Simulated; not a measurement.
# The substitutional impurity Cs_Al in AlN (F-43m) at charge −1, part 2 of 2

How does the lattice of AlN (F-43m) respond to Cs_Al at charge −1, and which states lie at the filling edge? The model is a cell of 54 host atoms with 1 Al taken out and 1 Cs put in.

Plane-wave PAW DFT, r2SCAN; relaxation and single points of a defect supercell at fixed charge in a uniform background.

So far: The structure; Relaxation, r2SCAN.

### Step 2. Relaxation, r2SCAN (continued)

Level of this step: plane-wave PAW DFT, r2SCAN; relaxation of all atoms of a defect supercell at fixed charge in a uniform background; PAW set soft_1.

The steps of the relaxation:

```
step  energy less that of the first step (eV)  largest force component (eV/Å)
   1                                   0.0000                          7.4039
   2                                  -6.5401                          4.3831
   3                                  -9.7405                          1.3841
   4                                 -10.2964                          0.3907
   5                                 -10.3506                          0.3141
   6                                 -10.3913                          0.5462
   7                                 -10.4417                          0.3822
   8                                 -10.4455                          0.4212
   9                                 -10.4632                          0.0822
  10                                 -10.4470                          0.2788
  11                                 -10.4659                          0.0449
  12                                 -10.4662                          0.0125
```

Relaxation step 10 was tried and not accepted.

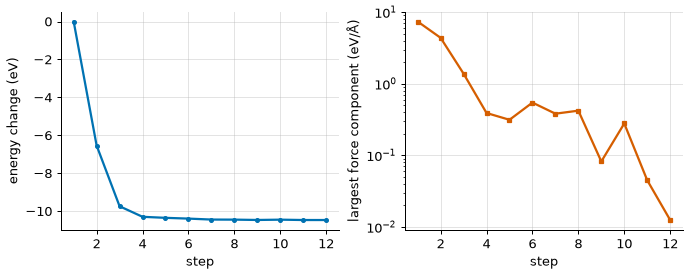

Energy and largest force along the relaxation.

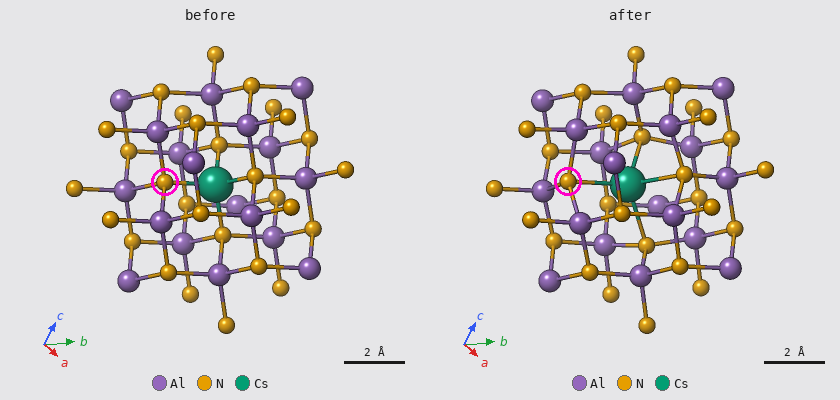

Before and after: the atoms that start within 5 Å of the centre. N30, which moves most, is ringed if it is among them.

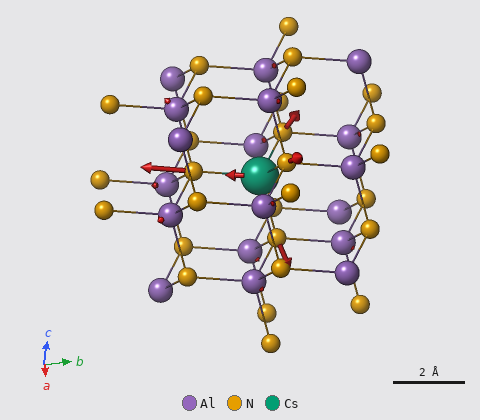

Displacements in the relaxation from the typed sites near the centre, exaggerated, the mean shift taken out; the longest in the cell stands for 0.67 Å.

The atoms that moved most (Å, from the sites as typed, ahead of the random displacement, the mean shift of all atoms taken out):

```
atom      dx      dy      dz  length
 N30  -0.374   0.406  -0.372   0.665
 N18   0.258  -0.255  -0.191   0.410
 N34  -0.191  -0.253   0.256   0.407
 N36   0.228   0.198   0.228   0.378
Cs35  -0.185   0.111  -0.190   0.287
Al47  -0.070   0.074   0.010   0.102
Al25   0.008   0.074  -0.069   0.102
Al29  -0.071   0.008  -0.070   0.100
```

The largest force component ends at 0.0125 eV/Å, within the tolerance of 0.02 eV/Å. The energy fell by 10.47 eV, counted from the randomly displaced start.

Neighbours of Cs35 at the end:

```
atom  distance (Å)
 N30         2.278
 N18         2.384
 N34         2.385
 N36         2.436
Al29         2.926
Al25         2.986
Al47         2.989
Al17         3.086
Al33         3.088
Al13         3.135
Al51         3.140
```

### Step 3. Single point

Defect states can disperse in a cell of this size, so the energy is taken again at a 2×2×2 shifted mesh, on the relaxed structure. This run also reports how far each state near the gap is spread, and the spin density at the nuclei.

The sampling is now a 2×2×2 shifted mesh.

File qm1_M1.point/input.yaml:

```yaml
crystal:
  checkpoint: "../qm1_M1.relax.run"
  host: checkpoint
total_charge: -1
basis:
  ecutwfc: 500
  xc_grid: 2
hamiltonian:
  xc: r2scan
  pseudopotentials: { kind: paw, paw: { folder: soft_1 } }
kpoints:
  mp_grid: { grid: [2, 2, 2], shift: [0.5, 0.5, 0.5] }
magnetization:
  spin_polarized: true
  initial_magnetization: 1
  spin_locking: { lock_magnetization: hard }
scf:
  occupations: { method: fermi_dirac, width: 0.01 }
  max_iter: 60
output:
  forces: true
  eigenvalues: true
  charged_corrections:
    epsilon: 4.64
    static_epsilon: 8.51
    defect_position: [0.333333, 0.666667, 0.666667]
  eigenstates: { localisation: true }
  populations: true
  efg: {}
checkpoint:
  read: "../qm1_M1.relax.run"
  write: "../qm1_M1.point.run"
  compress: false
  write_wavefunctions: false
  write_every: 100000
```

On the command line:

```
dft run input.yaml --threads 4 --pin off --max-ram 7536MiB --backend cpu --events-out ev --progress --plain --runs-dir out
```

Numbers of over 12 decimals in the logs are rounded to 6 here.

Output:

```text
[...]
crystal.checkpoint: the structure is that of <dir>, a `relax` run, at its step 12: its result, under r2scan at a charge of -1 e; 54 atoms read, 0 with a starting moment; crystal.structure_sha256 for this input is
Cs: output.efg is read without spin–orbit coupling, which moves field gradients at and beside such atoms by some per cent and up to a factor of two; PAW files take it under magnetization.noncollinear and magnetization.spin_orbit
[...]
Crystal: 54 atoms, lattice volume = 563.102 Å³
Basis set: ecut = 500 eV, 14331 PW (Γ), exchange–correlation on 144×144×144 points (8 copies of the dense FFT grid, shifted against one another)
Bands: 166, of which v1, the nominal top of the filled ones, is band 112 counted from 1 (111 counted from 0)
Symmetry: 1 space group operations
[...]
k-points: 4 of 8 (time reversal used)
[...]
Stability of the state it starts from, as read at its close in the collinear treatment: not read, because the mixer in use, unlike msr1, does not test its closes by its own steps (another_mixer); its run was given moments
Starting moments: Σ|m| = 1 μB on 54 of 54 sites; this step starts from the density that it was given
[...]
SCF iter  11: F=-30191.209955 eV  HF=-30191.209955 eV  |F-HF|=1.20e-9  |Δ(HF+E_count)|=   6.03e-9  Δρ=8.88e-7 (↑8.32e-7 ↓8.88e-7)  dr2=1.13e-8  dr2_τ=1.26e-10  dr2_m=1.07e-10  M=1.000 μB ∫|m|=1.186 μB  ethr=2.03e-11  ⟨swp⟩=3.5  Hψ=3061  notcnv=0
SCF 1 converged in 11 iterations: F = -30191.209955 eV  dr2 = 1.13e-8
[...]
this state was not tested for a lower state beside it, because the mixer in use, unlike msr1, does not test its closes by its own steps (another_mixer; see scf.mixing.algorithm and scf.lower_state_search)
SCF converged after 11 iterations
Magnetization: 1.0000 μB (112.0000 up, 111.0000 down)
Absolute magnetization: 1.1865 μB (∫|ρ↑−ρ↓|, with the PAW one-centre terms)
[...]
Per-site moments (μB) at R_I (Å): [(-8.161382335776229e-6, 0.779621), (-0.000290847, 0.780320), (-9.72466761852331e-6, 0.779654), [... 51 left out ...]
Free energy (F): -30191.209955 eV
[...]
Internal energy: -30191.209955 eV  (E = F + TS)
E sigma→0 (E₀):  -30191.209955 eV
Fermi energy:    9.652325 (↑ 10.465567, ↓ 9.622659) eV
[...]
--- Forces (eV/Å), atoms counted from 1 ---
  atom   1  Al     0.03147255     0.05295639     0.04703372
  atom   2  N     -0.04462794    -0.04227661    -0.03962082
  [... 10 atoms left out ...]
  atom  13  Al    -0.01559065    -0.00456379     0.07375406
  [... 4 atoms left out ...]
  atom  18  N     -0.13370679     0.05760515    -0.24848491
  [... 4 atoms left out ...]
  atom  23  Al     0.04827522    -0.02856213     0.04331191
  [... 6 atoms left out ...]
  atom  30  N     -0.05632492    -0.25329081    -0.07557823
  atom  31  Al     0.05368609     0.04600573    -0.01424043
  [... 2 atoms left out ...]
  atom  34  N     -0.23380043     0.04771073    -0.12927799
  atom  35  Cs     0.25448647     0.21279689     0.25551010
  atom  36  N     -0.11076512    -0.12735343    -0.11478603
  [... 14 atoms left out ...]
  atom  51  Al     0.06256638     0.00422505    -0.00345333
  [... 1 atom left out ...]
  atom  53  Al    -0.01159459     0.05164660     0.05563962
  [... 1 atom left out ...]
  max |Σ_I F_I| component: 2.73e-2 eV/Å
--- PAW observables at the nuclei: V_zz in 10²¹ V/m², potentials from the cell's mean, atoms counted from 1 ---
  [... 24 lines on atoms farther from the defect left out ...]
  atom  13  Al V_zz =    +1.658119   η = 0.7605   by run symmetry: allowed
            electrostatic potential = -1231.899616 V   contact ρ = 10108.486238 e/Å³   contact ρ_s (e/Å³): all electrons -0.015292, valence -0.015246
  [... 8 lines on atoms farther from the defect left out ...]
  atom  18  N  V_zz =    -3.498517   η = 0.0362   by run symmetry: allowed
[...]
atom  23  Al V_zz =    -2.050559   η = 0.6063   by run symmetry: allowed
[...]
atom  30  N  V_zz =    +4.091662   η = 0.1017   by run symmetry: allowed
[...]
atom  31  Al V_zz =    +1.688059   η = 0.9747   by run symmetry: allowed
[...]
atom  34  N  V_zz =    -3.523923   η = 0.0341   by run symmetry: allowed
[...]
atom  35  Cs V_zz =   +18.610365   η = 0.2347   by run symmetry: allowed
[...]
atom  36  N  V_zz =    -3.638298   η = 0.0043   by run symmetry: allowed
[...]
atom  51  Al V_zz =    +1.668229   η = 0.7750   by run symmetry: allowed
[...]
atom  53  Al V_zz =    +1.686630   η = 0.9849   by run symmetry: allowed
[...]
--- Charged-cell corrections in eV (Makov–Payne, q = -1.000 e, ε = 4.640 of the electrons, 8.510 with the ions) ---
[...]
E_corr1          = +0.542727  (monopole, q²α_M/2εL)
  F Makov-Payne    = n/a  (the rows are of the electrons' constant alone; dft place-levels tells what screens the charge)
[...]
--- Band table (eV; the first three rows and the last of 8) ---
[...]
[... further k-points left out ...]
--- Löwdin populations: 54 sites ---
  site symbol       q [e]    m [muB]
     0     Al      1.8976    -0.0000
     1      N      6.0498    -0.0004
  [... 10 atoms left out ...]
    12     Al      1.9314     0.0017
  [... 4 atoms left out ...]
    17      N      6.1649     0.0789
  [... 4 atoms left out ...]
    22     Al      1.9184    -0.0019
  [... 6 atoms left out ...]
    29      N      5.9604     0.5956
    30     Al      1.9286     0.0017
  [... 2 atoms left out ...]
    33      N      6.1661     0.0756
    34     Cs      7.4927     0.1331
    35      N      6.1735     0.0393
  [... 14 atoms left out ...]
    50     Al      1.9310     0.0018
  [... 1 atom left out ...]
    52     Al      1.9285     0.0018
  [... 1 atom left out ...]
  spilling = 0.009256 (of n_electrons = 223.000000)
```

The job ended after 2.1 min (4 threads of Arm Neoverse V1, shared host; peak memory 3 GiB; 8.1 min of CPU time).

The column dr2 measures how far the density is from self-consistency, as an energy; F and HF (Harris–Foulkes) agree once it is small.

Under r2SCAN at a 2×2×2 shifted mesh the largest force component on this structure is 0.26 eV/Å, so it isn't at rest in these settings.

From eigenstates.tsv, first k-point; energies on the run's zero. The participation number counts the atoms that a state is spread over, of 54; bands count from 0.

```
spin  band  energy (eV)  occupation  participation  largest share on  share
down   105        7.023        1.00           14.3               N50   0.15
down   106        7.086        1.00           19.7               N36   0.12
down   107        7.096        1.00           20.3               N36   0.13
down   108        8.039        1.00            6.6               N34   0.23
down   109        8.829        1.00            3.8               N36   0.49
down   110        8.894        1.00            5.1               N18   0.30
down   111       10.131        0.00            4.6               N30   0.41
down   112       12.177        0.00           46.2               Al9   0.04
down   113       12.336        0.00           46.4               Al9   0.04
down   114       12.354        0.00           45.6               Al9   0.04
down   115       12.464        0.00           49.9               N40   0.03
  up   106        7.034        1.00           26.0               N36   0.10
  up   107        7.047        1.00           18.9               N36   0.14
  up   108        7.248        1.00            6.4               N30   0.32
  up   109        8.624        1.00            4.3               N36   0.45
  up   110        8.730        1.00            5.1               N34   0.30
  up   111        9.085        1.00            8.5               N18   0.17
  up   112       12.167        0.00           46.3               Al9   0.04
  up   113       12.318        0.00           46.7               Al9   0.04
  up   114       12.349        0.00           45.7               Al9   0.04
  up   115       12.439        0.00           50.1               N40   0.03
  up   116       13.041        0.00           44.0              Al15   0.04
```

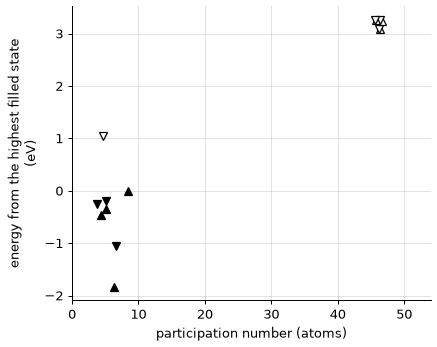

States next to the filling edge at the first k-point: energy against spread. Filled marks are occupied, open marks empty; triangles up and down are the spins.

Under r2SCAN at the first k-point of a 2×2×2 shifted mesh, the highest filled state is spin up, spread over 8 of 54 atoms, and the lowest empty one, 1.05 eV above it, is spin down, spread over 5 of 54 atoms.

Valence electrons by atom (Löwdin), nearest atoms first, with the excess over far atoms of the same element, which can also hold differences between inequivalent host sites (the log counts sites from 0):

```
atom  distance from the centre (Å)  electrons  excess
Cs35                          0.29      7.493       -
 N36                          2.26      6.174   0.114
 N34                          2.30      6.166   0.107
 N18                          2.30      6.165   0.106
 N30                          2.56      5.960  -0.099
Al23                          3.10      1.918   0.026
Al31                          3.11      1.929   0.036
Al53                          3.11      1.929   0.036
```

The largest moments in the atoms' spheres: N30 0.43, Cs35 0.09, N18 0.06, N34 0.06, N36 0.03, N42 0.03 μB.

Isotropic hyperfine couplings from the contact spin densities (Fermi contact term with core polarisation, no dipolar part), the largest:

```
atom  isotope  distance from the centre (Å)  contact spin density (e/Å³)  A (MHz)
Cs35    133Cs                          0.29                       -0.380    -33.3
 N30      14N                          2.56                        0.574     27.5
Al29     27Al                          3.20                      -0.0694    -12.0
Al25     27Al                          3.19                      -0.0646    -11.2
Al47     27Al                          3.20                      -0.0639    -11.0
Al23     27Al                          3.10                       0.0355      6.1
Al21     27Al                          3.13                       0.0343      5.9
 Al5     27Al                          3.13                       0.0341      5.9
 N18      14N                          2.30                        0.104      5.0
 N34      14N                          2.30                       0.0991      4.7
```

From the caveats of place-levels on the r2SCAN run of this state at a 2×2×2 shifted mesh, each cut to its opening words:

- charge −1 (1 μB): its alignment with the host at atomic sites is doubtful: the mean over the far sites moves by +0.4823 eV from their farther parts to their nearer, more than [...]
- charge −1 (1 μB): flagged: stability check not made

### Step 4. Results

* charge: −1
* total moment: 1.00 μB, locked in the input
* energy gained in the first finished relaxation of this state as set up: 10.47 eV, from the randomly displaced start
* largest displacement from the ideal sites: 0.67 Å
* neighbours of Cs35: N 2.28, N 2.38, N 2.39, N 2.44, Al 2.93, Al 2.99, Al 2.99 Å
* correction by place-levels, image charge and alignment (r2SCAN): -0.22 eV
* move of Cs35 off its site: 0.29 Å
* highest filled state at the first k-point: spin up, spread over 8 of 54 atoms
* lowest empty state at the first k-point: 1.05 eV above it, spin down, spread over 5 of 54 atoms
* largest moment in an atom's sphere: 0.43 μB on N30

In words: At charge −1 the cell relaxes by 10.47 eV from its start (a figure that depends in part on that start) in its first finished relaxation; after the last one (r2SCAN) atoms stand up to 0.67 Å from the ideal sites; at the first k-point the highest filled state is spread over 8 of 54 atoms and the lowest empty one lies 1.05 eV above it. place-levels (r2SCAN) holds charge −1 at 1 μB, and puts (0/−1) at 2.39 eV and (−1/−2) at 3.26 eV above the valence top, with a gap of 3.92 eV. The energy fell by 10.466 eV from the randomly displaced start; against the sites as typed, N30 ends farthest off, by 0.67 Å, once the mean shift is taken out. Against a neutral run at the same places, place-levels reads the difference in charge as narrow (1.23 Å where it is widest against the cell, wide from 1.31 Å); the carrier so read can be that of either run. Limits: r2SCAN makes the gap too small and tends to spread out bound carriers; spin–orbit coupling, which can matter with heavy atoms, is left out; force components of up to 0.26 eV/Å remain in a run at the final settings.

[Logs are printed without paths, hosts, clocks, repeated set-up lines and the standing remarks that a program may print on its own settings, such as how far it seeks lower states.]

[Hosts, paths, dates, database ids (printed as entryN), source tags and the programs' standing remarks are cut or masked in the printed files.]

[A defect's name tells the site on which it was built; relaxed atoms can leave that site.]

[For some hosts the program warned that the k-mesh of the response run may be too coarse for force constants and the static dielectric constant; such warnings are not shown here.]
